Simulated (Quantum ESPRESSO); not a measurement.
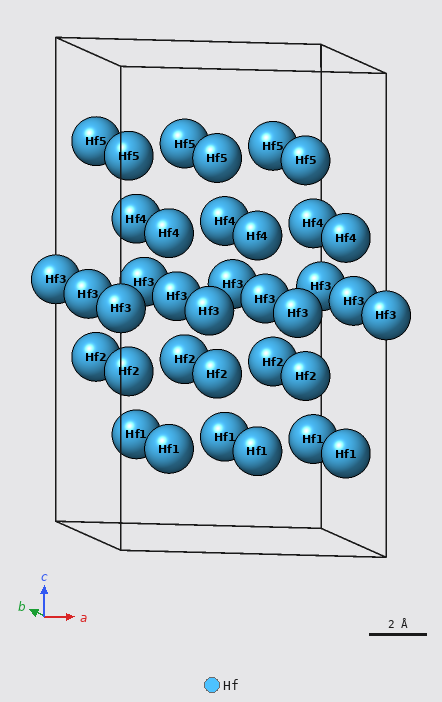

*The input geometry (spheres-only view of the 3 × 2 repeat of the cell, with the vacuum cut short, seen slightly off an axis; atoms are numbered from 1 in the order of the input). An atom can appear more than once, as a periodic image.*

**Workfunction calculation of Hf (part 1 of 2)**

The run: workfunction calculation of Hf (slab, 5 atoms in the cell). Method and program: Kohn-Sham DFT of a periodic cell, PBEsol with D3, GBRV 1.5 PBEsol, no spin polarisation (Quantum ESPRESSO 7.5).

The structure derives from an entry of the Crystallography Open Database.

Log
```
This program is part of the open-source Quantum ESPRESSO suite
     for quantum simulation of materials; please cite
         "P. Giannozzi et al., J. Phys.:Condens. Matter 21 395502 (2009);
         "P. Giannozzi et al., J. Phys.:Condens. Matter 29 465901 (2017);
         "P. Giannozzi et al., J. Chem. Phys. 152 154105 (2020);
          URL
     in publications or presentations arising from this work. More details at

     Message from routine setup:
     using ibrav=0 with symmetry is DISCOURAGED, use correct ibrav instead

     K-points division:     npool     =       2
     Subspace diagonalization in iterative solution of the eigenvalue problem:
     a serial algorithm will be used

     G-vector sticks info
     --------------------
     sticks:   dense  smooth     PW     G-vecs:    dense   smooth      PW
     Sum         499     379    121                69641    49567    8445

     Using Slab Decomposition

     bravais-lattice index     =            0
     lattice parameter (alat)  =       8.0000  a.u.
     unit-cell volume          =    1454.7518 (a.u.)^3
     number of atoms/cell      =            5
     number of atomic types    =            1
     number of electrons       =        60.00
     number of Kohn-Sham states=           40
     kinetic-energy cutoff     =      40.0000  Ry
     charge density cutoff     =     200.0000  Ry
     scf convergence threshold =      5.0E-09
     mixing beta               =       0.3000
     number of iterations used =            8  local-TF  mixing
     Exchange-correlation= SLA  PW   PSX  PSC
                           (   1   4  10   8   0   0   0)

     celldm(1)=   8.000000  celldm(2)=   0.000000  celldm(3)=   0.000000
     celldm(4)=   0.000000  celldm(5)=   0.000000  celldm(6)=   0.000000

     crystal axes: (cart. coord. in units of alat)
               a(1) = (   0.741612  -0.000000  -0.000000 )
               a(2) = (  -0.370806   0.642255   0.000000 )
               a(3) = (   0.000000   0.000000   5.965332 )

     reciprocal axes: (cart. coord. in units 2 pi/alat)
               b(1) = (  1.348414  0.778507 -0.000000 )
               b(2) = (  0.000000  1.557014 -0.000000 )
               b(3) = (  0.000000  0.000000  0.167635 )

     PseudoPot. # 1 for Hf read from file:
     hf_pbesol_v1.uspp.F.UPF
     Pseudo is Ultrasoft + core correction, Zval = 12.0
     Generated by new atomic code, or converted to UPF format
     Using radial grid of  921 points,  8 beta functions with:
                l(1) =   0
                l(2) =   0
                l(3) =   0
                l(4) =   1
                l(5) =   1
                l(6) =   2
                l(7) =   2
                l(8) =   3
     Q(r) pseudized with  6 coefficients,  rinner =    1.200   1.200   1.200
                                                       1.200   1.200   1.200
                                                       1.200

     atomic species   valence    mass     pseudopotential
     Hf               12.00   178.49000     Hf( 1.00)

     12 Sym. Ops., with inversion, found

   Cartesian axes

     site n.     atom                  positions (alat units)
         1        Hf     tau(   1) = (   0.3708061   0.2140850   1.7716182  )
         2        Hf     tau(   2) = (  -0.0000000   0.4281700   2.3771420  )
         3        Hf     tau(   3) = (   0.0000000   0.0000000   2.9826659  )
         4        Hf     tau(   4) = (   0.3708061   0.2140850   3.5881897  )
         5        Hf     tau(   5) = (  -0.0000000   0.4281700   4.1937135  )

     --------------------------------------------
     DFT-D3 Dispersion Correction (3-body terms):
     --------------------------------------------
       Reference C6 values for interpolation:

         atom   Coordination number   C6
         Hf         0.000          2882.48
         Hf         1.925          1560.77
         Hf         3.884           841.95

       Values used:

         atom   Coordination number  R0_AB[au]  C6      C8
         Hf         8.661            4.011    841.95 170130.07
         Hf        11.659            4.011    841.95 170130.07
         Hf        11.681            4.011    841.95 170130.07
         Hf        11.659            4.011    841.95 170130.07
         Hf         8.661            4.011    841.95 170130.07

         Molecular C6 ( Ry / a.u.^6 ) =     21048.83

     number of k points=    14  Gaussian smearing, width (Ry)=  0.0037
                       cart. coord. in units 2pi/alat
        k(    1) = (   0.0000000   0.0000000   0.0000000), wk =   0.0200000
        k(    2) = (   0.0000000   0.1557014   0.0000000), wk =   0.1200000
        k(    3) = (   0.0000000   0.3114028   0.0000000), wk =   0.1200000
        k(    4) = (   0.0000000   0.4671042   0.0000000), wk =   0.1200000
        k(    5) = (   0.0000000   0.6228056   0.0000000), wk =   0.1200000
        k(    6) = (   0.0000000  -0.7785070   0.0000000), wk =   0.0600000
        k(    7) = (   0.1348414   0.2335521   0.0000000), wk =   0.1200000
        k(    8) = (   0.1348414   0.3892535   0.0000000), wk =   0.2400000
        k(    9) = (   0.1348414   0.5449549   0.0000000), wk =   0.2400000
        k(   10) = (   0.1348414   0.7006563   0.0000000), wk =   0.2400000
        k(   11) = (   0.2696827   0.4671042   0.0000000), wk =   0.1200000
        k(   12) = (   0.2696827   0.6228056   0.0000000), wk =   0.2400000
        k(   13) = (   0.2696827   0.7785070   0.0000000), wk =   0.1200000
        k(   14) = (   0.4045241   0.7006563   0.0000000), wk =   0.1200000

     Dense  grid:    69641 G-vectors     FFT dimensions: (  27,  27, 216)

     Smooth grid:    49567 G-vectors     FFT dimensions: (  24,  24, 200)
     Real space treatment of Q(r)

     Check: negative core charge=   -0.000020

     Initializing real-space augmentation for DENSE grid
     Message from routine real_space_q:
     integrated real space q too different from target q
     Largest difference:   0.000032 for atom type # 1

     Initial potential from superposition of free atoms

     starting charge      50.0000, renormalised to      60.0000

     negative rho (up, down):  6.237E-01 0.000E+00
     Starting wfcs are   65 randomized atomic wfcs

     Self-consistent Calculation

     iteration #  1     ecut=    40.00 Ry     beta= 0.30
     Davidson diagonalization with overlap
     ethr =  1.00E-02,  avg # of iterations =  7.3

     negative rho (up, down):  5.833E-01 0.000E+00

     total energy              =    -793.72032246 Ry
     estimated scf accuracy    <      89.19699251 Ry

     iteration #  2     ecut=    40.00 Ry     beta= 0.30
     Davidson diagonalization with overlap
     ethr =  1.00E-02,  avg # of iterations =  2.6

     negative rho (up, down):  5.179E-01 0.000E+00

     total energy              =    -795.06680096 Ry
     estimated scf accuracy    <       8.28545894 Ry

     iteration #  3     ecut=    40.00 Ry     beta= 0.30
     Davidson diagonalization with overlap
     ethr =  1.00E-02,  avg # of iterations =  1.0

     negative rho (up, down):  4.462E-01 0.000E+00

     total energy              =    -791.64612934 Ry
     estimated scf accuracy    <       5.07907330 Ry

     iteration #  4     ecut=    40.00 Ry     beta= 0.30
     Davidson diagonalization with overlap
     ethr =  8.47E-03,  avg # of iterations =  2.7

     negative rho (up, down):  4.538E-01 0.000E+00

     total energy              =    -792.58790301 Ry
     estimated scf accuracy    <       0.16500341 Ry

     iteration #  5     ecut=    40.00 Ry     beta= 0.30
     Davidson diagonalization with overlap
     c_bands:  1 eigenvalues not converged
     c_bands:  5 eigenvalues not converged
     c_bands:  1 eigenvalues not converged
     ethr =  2.75E-04,  avg # of iterations = 14.4

     negative rho (up, down):  4.916E-01 0.000E+00

     total energy              =    -792.59174306 Ry
     estimated scf accuracy    <       0.11374403 Ry

     iteration #  6     ecut=    40.00 Ry     beta= 0.30
     Davidson diagonalization with overlap
     ethr =  1.90E-04,  avg # of iterations =  1.7

     negative rho (up, down):  5.042E-01 0.000E+00

     total energy              =    -792.58844692 Ry
     estimated scf accuracy    <       0.08462876 Ry

     iteration #  7     ecut=    40.00 Ry     beta= 0.30
     Davidson diagonalization with overlap
     ethr =  1.41E-04,  avg # of iterations =  1.0

     negative rho (up, down):  5.357E-01 0.000E+00

     total energy              =    -792.58568806 Ry
     estimated scf accuracy    <       0.04137532 Ry

     iteration #  8     ecut=    40.00 Ry     beta= 0.30
     Davidson diagonalization with overlap
     ethr =  6.90E-05,  avg # of iterations =  2.0

     negative rho (up, down):  5.375E-01 0.000E+00

     total energy              =    -792.58528221 Ry
     estimated scf accuracy    <       0.01054284 Ry

     iteration #  9     ecut=    40.00 Ry     beta= 0.30
     Davidson diagonalization with overlap
     ethr =  1.76E-05,  avg # of iterations =  6.6

     negative rho (up, down):  5.327E-01 0.000E+00

     total energy              =    -792.58365064 Ry
     estimated scf accuracy    <       0.00807722 Ry

     iteration # 10     ecut=    40.00 Ry     beta= 0.30
     Davidson diagonalization with overlap
     ethr =  1.35E-05,  avg # of iterations =  1.9

     negative rho (up, down):  5.270E-01 0.000E+00

     total energy              =    -792.58209699 Ry
     estimated scf accuracy    <       0.00465698 Ry

     iteration # 11     ecut=    40.00 Ry     beta= 0.30
     Davidson diagonalization with overlap
     ethr =  7.76E-06,  avg # of iterations =  2.5

     negative rho (up, down):  5.441E-01 0.000E+00

     total energy              =    -792.58198549 Ry
     estimated scf accuracy    <       0.00170717 Ry

     iteration # 12     ecut=    40.00 Ry     beta= 0.30
     Davidson diagonalization with overlap
     ethr =  2.85E-06,  avg # of iterations =  3.6

     negative rho (up, down):  5.417E-01 0.000E+00

     total energy              =    -792.58221275 Ry
     estimated scf accuracy    <       0.00025567 Ry

     iteration # 13     ecut=    40.00 Ry     beta= 0.30
     Davidson diagonalization with overlap
     ethr =  4.26E-07,  avg # of iterations =  1.4

     negative rho (up, down):  5.398E-01 0.000E+00

     total energy              =    -792.58220070 Ry
     estimated scf accuracy    <       0.00027652 Ry

     iteration # 14     ecut=    40.00 Ry     beta= 0.30
     Davidson diagonalization with overlap
     ethr =  4.26E-07,  avg # of iterations =  1.1

     negative rho (up, down):  5.391E-01 0.000E+00

     total energy              =    -792.58221370 Ry
     estimated scf accuracy    <       0.00000744 Ry

     iteration # 15     ecut=    40.00 Ry     beta= 0.30
     Davidson diagonalization with overlap
     ethr =  1.24E-08,  avg # of iterations =  4.0

     negative rho (up, down):  5.392E-01 0.000E+00

     total energy              =    -792.58221324 Ry
     estimated scf accuracy    <       0.00001026 Ry

     iteration # 16     ecut=    40.00 Ry     beta= 0.30
     Davidson diagonalization with overlap
     ethr =  1.24E-08,  avg # of iterations =  1.7

     negative rho (up, down):  5.393E-01 0.000E+00

     total energy              =    -792.58221378 Ry
     estimated scf accuracy    <       0.00000199 Ry

     iteration # 17     ecut=    40.00 Ry     beta= 0.30
     Davidson diagonalization with overlap
     ethr =  3.32E-09,  avg # of iterations =  2.0

     negative rho (up, down):  5.393E-01 0.000E+00

     total energy              =    -792.58221397 Ry
     estimated scf accuracy    <       0.00000028 Ry

     iteration # 18     ecut=    40.00 Ry     beta= 0.30
     Davidson diagonalization with overlap
     ethr =  4.59E-10,  avg # of iterations =  2.9

     negative rho (up, down):  5.392E-01 0.000E+00

     total energy              =    -792.58221401 Ry
     estimated scf accuracy    <       0.00000010 Ry

     iteration # 19     ecut=    40.00 Ry     beta= 0.30
     Davidson diagonalization with overlap
     ethr =  1.74E-10,  avg # of iterations =  2.7

     negative rho (up, down):  5.392E-01 0.000E+00

     total energy              =    -792.58221404 Ry
     estimated scf accuracy    <       0.00000004 Ry

     iteration # 20     ecut=    40.00 Ry     beta= 0.30
     Davidson diagonalization with overlap
     ethr =  7.09E-11,  avg # of iterations =  2.6

     negative rho (up, down):  5.392E-01 0.000E+00

     End of self-consistent calculation

          k = 0.0000 0.0000 0.0000 (  6139 PWs)   bands (ev):

   -56.6067 -56.6067 -56.1665 -56.1518 -56.1107 -25.4355 -25.4072 -25.0932
   -24.8998 -24.8998 -24.8998 -24.8998 -24.7973 -24.5228 -24.5186 -24.5186
   -24.4842 -24.4842 -24.4345 -24.4345  -1.6159  -0.9184   0.0384   0.9765
     1.5559   5.3154   5.4143   5.6364   5.9064   6.0079   6.5702   6.6439
     6.6439   6.8016   6.8016   6.9188   6.9188   7.0837   7.0837   7.1314

          k = 0.0000 0.1557 0.0000 (  6135 PWs)   bands (ev):

   -56.6023 -56.6023 -56.1612 -56.1474 -56.1073 -25.4172 -25.3940 -25.0886
   -24.9732 -24.9624 -24.9154 -24.9153 -24.7969 -24.5834 -24.5668 -24.5375
   -24.5040 -24.4992 -24.4933 -24.4461  -1.3040  -0.6154   0.3397   1.2905
     1.8825   5.2212   5.3653   5.4590   5.5890   5.8428   6.3680   6.4045
     6.5732   6.6637   6.9181   6.9272   7.0794   7.1071   7.1488   7.3575

          k = 0.0000 0.3114 0.0000 (  6190 PWs)   bands (ev):

   -56.5909 -56.5909 -56.1472 -56.1361 -56.0984 -25.3729 -25.3611 -25.1572
   -25.1473 -25.0452 -24.9559 -24.9558 -24.8460 -24.7308 -24.7118 -24.6199
   -24.5854 -24.5384 -24.5229 -24.4775  -0.4468   0.1992   1.1205   2.0818
     2.7122   4.6350   4.8898   5.1505   5.1848   5.4760   5.7166   5.8735
     6.0906   6.5354   6.9136   7.3816   7.4129   7.6794   7.7394   8.0291

          k = 0.0000 0.4671 0.0000 (  6198 PWs)   bands (ev):
```

Cost: the Quantum ESPRESSO run behind this needed 69 s (wall time) on 2 MPI ranks of Arm Neoverse V2. The host was shared with other jobs, which can slow a run.
